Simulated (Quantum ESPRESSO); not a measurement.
# Monolayer MgAl2S4: surface electronic structure, part 4 of 7

Aim: the bands that angle-resolved photoemission would see on monolayer MgAl2S4, and the vacuum level.

Quantum ESPRESSO 7.5; DFT, PBEsol, plane waves, ultrasoft GBRV pseudopotentials, scalar-relativistic.

So far, gap on the k-mesh (eV): step 2 (the crystal that the slab is cut from) 1.89.

**6. Projected DOS and spectra**

projwfc.x splits the states by atom and shell, which the spectra need, since each shell has its own cross section.

File projwfc.in:

```
&projwfc
  prefix = 'pes'
  outdir = './tmp'
  filpdos = 'pes'
  ngauss = 0
  degauss = 0.00882
  DeltaE = 0.05
  Emin = -28.89
  Emax = 13.11
/
```

On the command line:

```console
$ OMP_NUM_THREADS=1 mpirun -n 8 projwfc.x -in projwfc.in > projwfc.out
```

What it wrote:

```text
[banner, memory and clock lines left out]
Program PROJWFC v.7.5 starts

          URL

     ./tmp/pes.save/

     IMPORTANT: XC functional enforced from input :
     Exchange-correlation= PBESOL
                           (   1   4  10   8   0   0   0)
     Any further DFT definition will be discarded
     Please, verify this is what you really want

     negative rho (up, down):  1.549E-04 0.000E+00

     Gaussian broadening (read from input): ngauss,degauss=   0    0.008820

     Calling projwave ....
     one sub-group per band group will be used

     linear algebra parallelized on   4 procs

  Problem Sizes
  natomwfc =           29
  nx       =           15
  nbnd     =           29
  nkstot   =           19
  npwx     =         1020
  nkb      =          109

     Atomic states used for projection
     (read from pseudopotential files):

     state #   1: atom   1 (S  ), wfc  1 (l=0 m= 1)
     state #   2: atom   1 (S  ), wfc  2 (l=1 m= 1)
     state #   3: atom   1 (S  ), wfc  2 (l=1 m= 2)
     state #   4: atom   1 (S  ), wfc  2 (l=1 m= 3)
     state #   5: atom   2 (Al ), wfc  1 (l=0 m= 1)
     state #   6: atom   2 (Al ), wfc  2 (l=1 m= 1)
     state #   7: atom   2 (Al ), wfc  2 (l=1 m= 2)
     state #   8: atom   2 (Al ), wfc  2 (l=1 m= 3)
     state #   9: atom   3 (S  ), wfc  1 (l=0 m= 1)
     state #  10: atom   3 (S  ), wfc  2 (l=1 m= 1)
     state #  11: atom   3 (S  ), wfc  2 (l=1 m= 2)
     state #  12: atom   3 (S  ), wfc  2 (l=1 m= 3)
     state #  13: atom   4 (Mg ), wfc  1 (l=0 m= 1)
     state #  14: atom   4 (Mg ), wfc  2 (l=1 m= 1)
     state #  15: atom   4 (Mg ), wfc  2 (l=1 m= 2)
     state #  16: atom   4 (Mg ), wfc  2 (l=1 m= 3)
     state #  17: atom   4 (Mg ), wfc  3 (l=0 m= 1)
     state #  18: atom   5 (S  ), wfc  1 (l=0 m= 1)
     state #  19: atom   5 (S  ), wfc  2 (l=1 m= 1)
     state #  20: atom   5 (S  ), wfc  2 (l=1 m= 2)
     state #  21: atom   5 (S  ), wfc  2 (l=1 m= 3)
     state #  22: atom   6 (Al ), wfc  1 (l=0 m= 1)
     state #  23: atom   6 (Al ), wfc  2 (l=1 m= 1)
     state #  24: atom   6 (Al ), wfc  2 (l=1 m= 2)
     state #  25: atom   6 (Al ), wfc  2 (l=1 m= 3)
     state #  26: atom   7 (S  ), wfc  1 (l=0 m= 1)
     state #  27: atom   7 (S  ), wfc  2 (l=1 m= 1)
     state #  28: atom   7 (S  ), wfc  2 (l=1 m= 2)
     state #  29: atom   7 (S  ), wfc  2 (l=1 m= 3)

 k =   0.0000000000  0.0000000000  0.0000000000
==== e(   1) =   -73.87955 eV ====
     psi = 0.992*[#  13]+0.003*[#  10]+0.003*[#  19]+0.001*[#   6]+0.001*[#  23]

    |psi|^2 = 1.000
==== e(   2) =   -40.85299 eV ====
     psi = 0.500*[#  15]+0.500*[#  16]
    |psi|^2 = 1.000
==== e(   3) =   -40.85299 eV ====
     psi = 0.500*[#  15]+0.500*[#  16]
    |psi|^2 = 1.000
==== e(   4) =   -40.82877 eV ====
     psi = 0.999*[#  14]
    |psi|^2 = 1.000
==== e(   5) =   -14.00482 eV ====
     psi = 0.301*[#   1]+0.301*[#  26]+0.136*[#   5]+0.136*[#  22]+0.025*[#  17]
          +0.022*[#   9]+0.022*[#  18]+0.019*[#   6]+0.019*[#  23]+0.006*[#   2]
          +0.006*[#  27]+0.002*[#  10]+0.002*[#  19]
    |psi|^2 = 0.997
==== e(   6) =   -13.98212 eV ====
     psi = 0.314*[#   1]+0.314*[#  26]+0.137*[#   5]+0.137*[#  22]+0.023*[#   6]
          +0.023*[#  23]+0.014*[#   9]+0.014*[#  18]+0.006*[#   2]+0.006*[#  27]
          +0.004*[#  10]+0.004*[#  19]
    |psi|^2 = 0.997
==== e(   7) =   -12.62840 eV ====
     psi = 0.275*[#   9]+0.275*[#  18]+0.217*[#  17]+0.083*[#   6]+0.083*[#  23]
          +0.027*[#   1]+0.027*[#  26]+0.002*[#  13]+0.002*[#   5]+0.002*[#  22]
          +0.002*[#  10]+0.002*[#  19]
    |psi|^2 = 0.997
==== e(   8) =   -11.79313 eV ====
     psi = 0.365*[#   9]+0.365*[#  18]+0.098*[#   6]+0.098*[#  23]+0.016*[#   1]
          +0.016*[#  26]+0.013*[#   5]+0.013*[#  22]+0.005*[#  10]+0.005*[#  19]

    |psi|^2 = 0.996
==== e(   9) =    -5.75491 eV ====
     psi = 0.244*[#  10]+0.244*[#  19]+0.090*[#  17]+0.071*[#   2]+0.071*[#  27]
          +0.062*[#   5]+0.062*[#  22]+0.053*[#   6]+0.053*[#  23]+0.020*[#   1]
          +0.020*[#  26]+0.001*[#  13]
    |psi|^2 = 0.993
==== e(  10) =    -4.59102 eV ====
     psi = 0.216*[#   2]+0.216*[#  27]+0.091*[#  10]+0.091*[#  19]+0.064*[#   5]
          +0.064*[#  22]+0.052*[#   9]+0.052*[#  18]+0.039*[#   6]+0.039*[#  23]
          +0.027*[#   1]+0.027*[#  26]
    |psi|^2 = 0.979
==== e(  11) =    -2.90641 eV ====
     psi = 0.326*[#   2]+0.326*[#  27]+0.121*[#  10]+0.121*[#  19]+0.023*[#  17]
          +0.022*[#   9]+0.022*[#  18]+0.005*[#   5]+0.005*[#  22]+0.005*[#   1]
          +0.005*[#  26]+0.003*[#   6]+0.003*[#  23]+0.001*[#  13]
    |psi|^2 = 0.988
==== e(  12) =    -2.24372 eV ====
     psi = 0.224*[#   3]+0.224*[#   4]+0.224*[#  28]+0.224*[#  29]+0.020*[#   7]
          +0.020*[#   8]+0.020*[#  24]+0.020*[#  25]+0.002*[#  11]+0.002*[#  12]
          +0.002*[#  20]+0.002*[#  21]
    |psi|^2 = 0.981
==== e(  13) =    -2.24372 eV ====
     psi = 0.224*[#   3]+0.224*[#   4]+0.224*[#  28]+0.224*[#  29]+0.020*[#   7]
          +0.020*[#   8]+0.020*[#  24]+0.020*[#  25]+0.002*[#  11]+0.002*[#  12]
          +0.002*[#  20]+0.002*[#  21]
    |psi|^2 = 0.981
==== e(  14) =    -2.24245 eV ====
     psi = 0.224*[#   3]+0.224*[#   4]+0.224*[#  28]+0.224*[#  29]+0.020*[#   7]
          +0.020*[#   8]+0.020*[#  24]+0.020*[#  25]+0.001*[#  11]+0.001*[#  12]
          +0.001*[#  20]+0.001*[#  21]
    |psi|^2 = 0.981
==== e(  15) =    -2.24245 eV ====
     psi = 0.224*[#   3]+0.224*[#   4]+0.224*[#  28]+0.224*[#  29]+0.020*[#   7]
          +0.020*[#   8]+0.020*[#  24]+0.020*[#  25]+0.001*[#  11]+0.001*[#  12]
          +0.001*[#  20]+0.001*[#  21]
    |psi|^2 = 0.981
==== e(  16) =    -1.64596 eV ====
     psi = 0.267*[#  10]+0.267*[#  19]+0.205*[#   2]+0.205*[#  27]+0.007*[#   9]
          +0.007*[#  18]+0.006*[#   5]+0.006*[#  22]
    |psi|^2 = 0.973
[...]
psi = 0.238*[#  11]+0.238*[#  12]+0.238*[#  20]+0.238*[#  21]+0.005*[#   7]
          +0.005*[#   8]+0.005*[#  24]+0.005*[#  25]+0.004*[#   3]+0.004*[#   4]
          +0.004*[#  28]+0.004*[#  29]
[...]
psi = 0.238*[#  11]+0.238*[#  12]+0.238*[#  20]+0.238*[#  21]+0.005*[#   7]
          +0.005*[#   8]+0.005*[#  24]+0.005*[#  25]+0.004*[#   3]+0.004*[#   4]
          +0.004*[#  28]+0.004*[#  29]
[...]
psi = 0.235*[#  11]+0.235*[#  12]+0.235*[#  20]+0.235*[#  21]+0.008*[#   7]
          +0.008*[#   8]+0.008*[#  24]+0.008*[#  25]+0.004*[#   3]+0.004*[#   4]
          +0.004*[#  28]+0.004*[#  29]
[...]
+0.008*[#   8]+0.008*[#  24]+0.008*[#  25]+0.004*[#   3]+0.004*[#   4]
          +0.004*[#  28]+0.004*[#  29]
[...]
psi = 0.992*[#  13]+0.002*[#  10]+0.002*[#  19]
[...]
psi = 0.499*[#  15]+0.499*[#  16]
[...]
psi = 0.500*[#  15]+0.500*[#  16]
[...]
psi = 0.999*[#  14]
[...]
+0.002*[#   3]+0.002*[#   4]+0.002*[#  28]+0.002*[#  29]
[...]
+0.001*[#  19]
[...]
+0.002*[#  13]
[...]
+0.002*[#  22]+0.001*[#   9]+0.001*[#  18]
[...]
+0.003*[#   1]+0.003*[#  26]+0.003*[#   9]+0.003*[#  18]
[...]
+0.004*[#  10]+0.004*[#  19]+0.002*[#   9]+0.002*[#  18]
[...]
+0.002*[#  11]+0.002*[#  12]+0.002*[#  20]+0.002*[#  21]
[...]
k =   0.0000000000  0.3849001795  0.0000000000
[...]
psi = 0.992*[#  13]
[...]
psi = 0.499*[#  15]+0.499*[#  16]
[...]
psi = 0.499*[#  15]+0.499*[#  16]
[...]
psi = 0.999*[#  14]
[...]
+0.002*[#   3]+0.002*[#   4]+0.002*[#  28]+0.002*[#  29]
[...]
+0.002*[#  12]+0.002*[#  20]+0.002*[#  21]
[...]
+0.003*[#  17]
[...]
+0.001*[#  11]+0.001*[#  12]+0.001*[#  20]+0.001*[#  21]
[...]
+0.001*[#  18]
[...]
+0.005*[#  21]+0.001*[#  10]+0.001*[#  19]
[...]
+0.004*[#  12]+0.004*[#  20]+0.004*[#  21]
[...]
+0.003*[#  21]+0.002*[#   5]+0.002*[#  22]
[...]
k =   0.0000000000  0.4811252244  0.0000000000
[...]
+0.001*[#  17]
[...]
psi = 0.499*[#  15]+0.499*[#  16]
[...]
psi = 0.499*[#  15]+0.499*[#  16]
[...]
psi = 0.999*[#  14]
[...]
+0.002*[#  12]+0.002*[#  20]+0.002*[#  21]
[...]
+0.002*[#  12]+0.002*[#  20]+0.002*[#  21]
[...]
k =   0.0000000000 -0.5773502692  0.0000000000
[...]
psi = 0.499*[#  15]+0.499*[#  16]
[...]
psi = 0.499*[#  15]+0.499*[#  16]
[...]
psi = 0.999*[#  14]
[...]
k =   0.0833333333  0.1443375673  0.0000000000
[...]
psi = 0.500*[#  15]+0.500*[#  16]
[...]
psi = 0.500*[#  15]+0.500*[#  16]
[...]
psi = 0.999*[#  14]
[...]
+0.002*[#   9]+0.002*[#  18]
[...]
+0.004*[#   9]+0.004*[#  18]
[...]
k =   0.0833333333  0.2405626122  0.0000000000
[...]
psi = 0.992*[#  13]+0.002*[#  10]+0.002*[#  19]
[...]
psi = 0.499*[#  15]+0.499*[#  16]
[...]
psi = 0.500*[#  15]+0.500*[#  16]
[...]
psi = 0.999*[#  14]
[...]
+0.002*[#   5]+0.002*[#  22]
[...]
+0.002*[#   6]+0.002*[#  23]
[...]
k =   0.0833333333  0.3367876571  0.0000000000
[...]
psi = 0.992*[#  13]+0.001*[#  10]+0.001*[#  19]
[...]
psi = 0.499*[#  15]+0.499*[#  16]
[...]
psi = 0.500*[#  15]+0.500*[#  16]
[...]
psi = 0.999*[#  14]
[...]
k =   0.0833333333  0.4330127019  0.0000000000
[...]
psi = 0.499*[#  15]+0.499*[#  16]
[...]
psi = 0.499*[#  15]+0.499*[#  16]
[...]
psi = 0.999*[#  14]
[...]
+0.001*[#   9]+0.001*[#  18]
[...]
+0.001*[#   3]+0.001*[#   4]+0.001*[#  28]+0.001*[#  29]
[...]
+0.003*[#  26]+0.001*[#  10]+0.001*[#  19]
[...]
+0.005*[#  12]+0.005*[#  20]+0.005*[#  21]+0.001*[#  13]
[...]
+0.004*[#  27]+0.003*[#  10]+0.003*[#  19]
[...]
+0.003*[#   9]+0.003*[#  18]+0.002*[#  17]
[...]
+0.005*[#  20]+0.005*[#  21]+0.004*[#   9]+0.004*[#  18]
[...]
k =   0.0833333333  0.5292377468  0.0000000000
[...]
psi = 0.499*[#  15]+0.499*[#  16]
[...]
psi = 0.499*[#  15]+0.499*[#  16]
[...]
psi = 0.999*[#  14]
[...]
+0.002*[#   2]+0.002*[#  27]+0.002*[#   6]+0.002*[#  23]
[...]
+0.002*[#   6]+0.002*[#  23]+0.002*[#   2]+0.002*[#  27]
[...]
+0.001*[#  28]+0.001*[#  29]
[...]
+0.001*[#  12]+0.001*[#  20]+0.001*[#  21]
[...]
+0.002*[#  12]+0.002*[#  20]+0.002*[#  21]
[...]
+0.006*[#  26]+0.003*[#   9]+0.003*[#  18]+0.002*[#  13]
[...]
+0.003*[#   5]+0.003*[#  22]+0.002*[#   9]+0.002*[#  18]
[...]
+0.001*[#  17]
[...]
+0.002*[#  26]
[...]
+0.001*[#  22]
[...]
+0.001*[#  19]+0.001*[#   9]+0.001*[#  18]
[...]
+0.002*[#  12]+0.002*[#  20]+0.002*[#  21]
[...]
+0.002*[#  21]
[...]
psi = 0.169*[#   5]+0.169*[#  22]+0.052*[#  10]+0.052*[#  19]+0.042*[#   6]
[...]
+0.002*[#   2]+0.002*[#  27]
[...]
psi = 0.092*[#  17]+0.079*[#   6]+0.079*[#  23]+0.026*[#   7]+0.026*[#   8]
[...]
+0.006*[#  21]
[...]
psi = 0.229*[#  17]+0.055*[#   6]+0.055*[#  23]+0.022*[#  10]+0.022*[#  19]
[...]
+0.001*[#  26]
[...]
psi = 0.077*[#   7]+0.077*[#   8]+0.077*[#  24]+0.077*[#  25]+0.012*[#   3]
[...]
+0.001*[#  23]
    |psi|^2 = 0.419
==== e(  28) =     6.08477 eV ====
     psi = 0.066*[#   7]+0.066*[#   8]+0.066*[#  24]+0.066*[#  25]+0.036*[#   6]
[...]
+0.017*[#   3]+0.017*[#   4]+0.017*[#  28]+0.017*[#  29]+0.004*[#   2]
          +0.004*[#  27]+0.004*[#   9]+0.004*[#  18]+0.002*[#  11]+0.002*[#  12]
          +0.002*[#  20]+0.002*[#  21]
    |psi|^2 = 0.502
==== e(  29) =     6.55443 eV ====
     psi = 0.120*[#   7]+0.120*[#   8]+0.120*[#  24]+0.120*[#  25]+0.023*[#   3]
          +0.023*[#   4]+0.023*[#  28]+0.023*[#  29]+0.010*[#  11]+0.010*[#  12]
          +0.010*[#  20]+0.010*[#  21]+0.009*[#   2]+0.009*[#  27]+0.008*[#   1]
          +0.008*[#  26]+0.007*[#   5]+0.007*[#  22]+0.005*[#  10]+0.005*[#  19]
          +0.004*[#   6]+0.004*[#  23]+0.001*[#  17]
    |psi|^2 = 0.678

 k =   0.1666666667  0.2886751346  0.0000000000
==== e(   1) =   -73.87937 eV ====
     psi = 0.992*[#  13]+0.001*[#  10]+0.001*[#  19]
    |psi|^2 = 1.000
==== e(   2) =   -40.85682 eV ====
     psi = 0.499*[#  15]+0.499*[#  16]
    |psi|^2 = 1.000
==== e(   3) =   -40.85432 eV ====
     psi = 0.499*[#  15]+0.499*[#  16]
    |psi|^2 = 1.000
==== e(   4) =   -40.82815 eV ====
     psi = 0.999*[#  14]
    |psi|^2 = 1.000
==== e(   5) =   -13.37067 eV ====
     psi = 0.322*[#   1]+0.322*[#  26]+0.057*[#   5]+0.057*[#  22]+0.041*[#   7]
          +0.041*[#   8]+0.041*[#  24]+0.041*[#  25]+0.016*[#   9]+0.016*[#  18]
          +0.010*[#   6]+0.010*[#  23]+0.007*[#  17]+0.003*[#   2]+0.003*[#  27]
          +0.002*[#   3]+0.002*[#   4]+0.002*[#  28]+0.002*[#  29]
    |psi|^2 = 0.997
==== e(   6) =   -13.35734 eV ====
     psi = 0.330*[#   1]+0.330*[#  26]+0.056*[#   5]+0.056*[#  22]+0.041*[#   7]
          +0.041*[#   8]+0.041*[#  24]+0.041*[#  25]+0.013*[#   6]+0.013*[#  23]
          +0.009*[#   9]
```

Run time: 1.6 s. Hardware: 8 MPI ranks of Arm Neoverse N1, shared host.

This step gave:

| Item | Value |
| --- | --- |
| zero of energy | valence-band maximum |
| gap from the DOS mesh | 1.971 eV |
| share of occupied states in no projected shell | 0.0119 of the occupied states in the window |

The DOS has structure finer than the step of the table below, so its rows give means over 1 eV, whole bins alone (the curve runs from -15.8 to 4.65 eV). Peaks (eV: height): total -11.5: 7.08, -3.9: 7.39, -3.4: 6.96, -2.3: 6.69; S 3p -3.9: 5.6, -3.4: 5.40, -2.3: 6.09, -1.7: 5.38; S 3s -12.9: 4.42, -11.5: 5.91; Al 3p -3.9: 1.13, 3.0: 1.30, 3.4: 1.62, 4.3: 1.08; Al 3s -13.9: 0.366, -11.5: 0.321, -6.2: 1.11, 4.1: 1.51.

* holds the states left over by the projection beside any projected weight of its own. Table of DOS by E, zero at the valence-band maximum; means over each step; values in states/eV/cell:

```tsv
E (eV)	total	S 3p	S 3s	Al 3p	Al 3s	Mg 3s	Mg 3p*
-15	0	0	0	0	0	0	0
-14	1.10	0.0216	0.721	0.149	0.199	0.00802	1.2e-5
-13	3.12	0.0323	2.29	0.579	0.158	0.0461	5.8e-5
-12	3.02	0.0316	2.39	0.352	0.104	0.127	0.0112
-11	0.763	0.00723	0.640	0.0710	0.0364	0.00529	0.00306
-10	0	0	0	0	0	0	0
-9	0	0	0	0	0	0	0
-8	0	0	0	0	0	0	0
-7	0.507	0.309	0.0117	0.0525	0.126	0.00166	0.00625
-6	2.75	1.69	0.136	0.196	0.645	0.0542	0.0327
-5	1.56	1.02	0.107	0.238	0.155	0.0144	0.0200
-4	5.38	4.08	0.148	0.821	0.0758	0.190	0.0642
-3	4.61	3.81	0.118	0.534	0.0412	0.0469	0.0656
-2	5.22	4.79	0.0708	0.159	0.0362	0.0561	0.107
-1	3.04	2.89	0.0176	0.0580	0.00324	0.00923	0.0650
0	0.925	0.887	0.00234	0.0223	9.3e-5	9.8e-4	0.0127
1	0	0	0	0	0	0	0
2	0.693	0.0648	0.0841	0.327	0.0644	0.0230	0.130
3	2.97	0.503	0.280	1.08	0.492	0.0603	0.553
4	3.74	0.885	0.195	0.865	0.952	0.0540	0.790
```

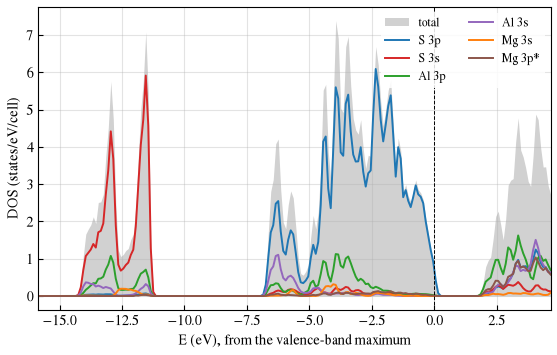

DOS, plotted against E.

This run's widths, added to any smearing of the DOS itself: Gaussian 0.2 eV, Lorentzian 0.05 eV plus 0.05 an eV of depth. The intensity by binding energy, zero at the valence-band maximum; values in % of the maximum within 13 eV:

```tsv
binding energy (eV)	21.2 eV	150 eV	1486.7 eV	5414.7 eV
0	9.65	5.50	8.73	3.09
2	76.0	61.3	56.1	20.2
4	78.0	73.3	56.9	22.9
6	34.5	37.9	32.9	17.8
8	1.46	2.01	2.80	2.13
10	0.433	2.05	6.51	6.29
12	-	17.8	78.3	79.1
14	-	20.6	42.0	36.8
```

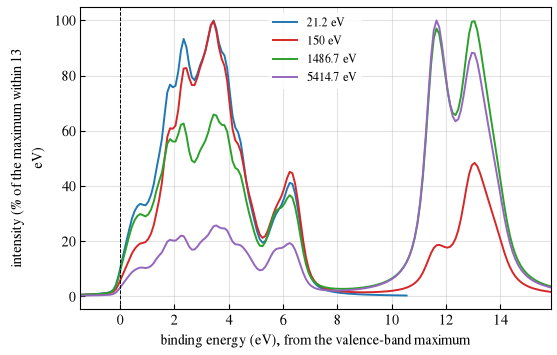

Intensity against binding energy.

Maxima picked by a test of local sharpness, so broad peaks and shoulders can be missing; peaks within 0.45 eV of a curve's cut are left out. Valence peaks, by row:

```tsv
photon energy (eV)	binding energy (eV)	height (% of the maximum within 13 eV)	main shell	its share (%)
21.2	6.273	41.43	S 3p	95.02
21.2	3.423	100	S 3p	98.65
21.2	2.373	93.39	S 3p	99.42
21.2	1.823	76.7	S 3p	99.52
21.2	0.7731	33.58	S 3p	99.62
150	13.02	48.44	S 3s	92.48
150	11.72	18.73	S 3s	85.21
150	6.273	45.44	S 3p	85
150	3.423	100	S 3p	93.42
150	2.373	83.4	S 3p	96.73
150	1.873	61.07	S 3p	97.06
1487	13.02	100.1	S 3s	96.05
1487	11.67	97.16	S 3s	96.4
1487	6.273	36.75	S 3p	55.8
1487	3.473	66.2	S 3p	82.03
1487	2.323	63.11	S 3p	91.19
1487	1.823	57.04	S 3p	91.87
1487	0.7731	29.87	S 3p	95.92
5415	12.97	88.6	S 3s	97.3
5415	11.67	100	S 3s	97.76
5415	6.273	19.33	Al 3s	42.73
5415	3.523	25.82	S 3p	60.24
5415	2.273	22.18	S 3p	78.12
5415	1.823	20.53	S 3p	79.21
```

The intensity has structure finer than the step of the table below, so its rows give means over 2 eV, whole bins alone (the curve runs from -15.8 to 1.45 eV). Peaks (eV: height): S K-beta -2.1: 100.0; S K-beta, E along x -1.4: 87.1; S K-beta, E along y -1.4: 87.1; S K-beta, E along z -2.2: 129; S L2,3 -11.7: 99.9.

Shapes are the site's partial DOS without matrix elements, which overweights lines from ligand s bands. Intensity against emission energy less the core level's binding energy, zero at the valence-band maximum; means over each step; 7 of 11 lines; values in % of the unpolarised maximum:

```tsv
emission energy less the core level's binding energy (eV)	S K-beta	S K-beta, E along x	S K-beta, E along y	S K-beta, E along z	S L2,3	Al K-beta	Al K-beta, E along x
-14	0.950	0.804	0.804	1.24	45.5	29.5	34.4
-12	1.37	1.30	1.30	1.52	86.1	41.3	26.9
-10	1.78	1.80	1.80	1.73	13.2	8.54	4.11
-8	6.07	6.76	6.76	4.71	2.33	6.01	5.39
-6	30.2	31.4	31.4	27.8	5.39	27.1	27.1
-4	76.4	71.1	71.1	87.1	7.52	82.5	87.5
-2	91.9	85.6	85.6	105	3.78	34.5	36.6
0	33.4	42.9	42.9	14.4	0.591	6.53	7.81
```

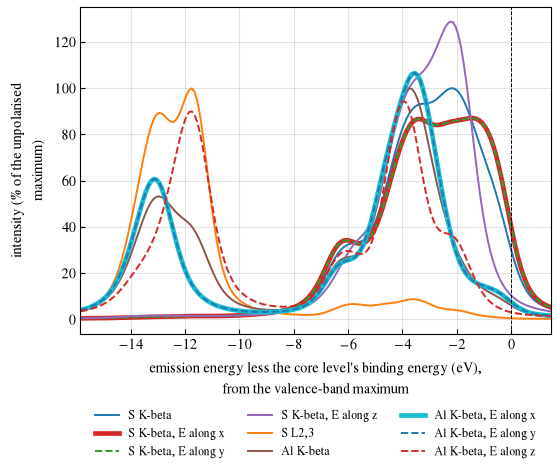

Intensity against emission energy less the core level's binding energy.

(Continued in part 5 of 7.)

[Logs are printed without paths, hosts, clocks, repeated set-up lines and the standing remarks that a program may print on its own settings, such as how far it seeks lower states.]

[Hosts, paths, dates, database ids (printed as entryN), source tags and the programs' standing remarks are cut or masked in the printed files.]

[Maps of the electrostatic potential energy from the unnamed code leave out the sawtooth potential of an applied field or a dipole correction, so their vacuum need not be flat; work functions include it.]
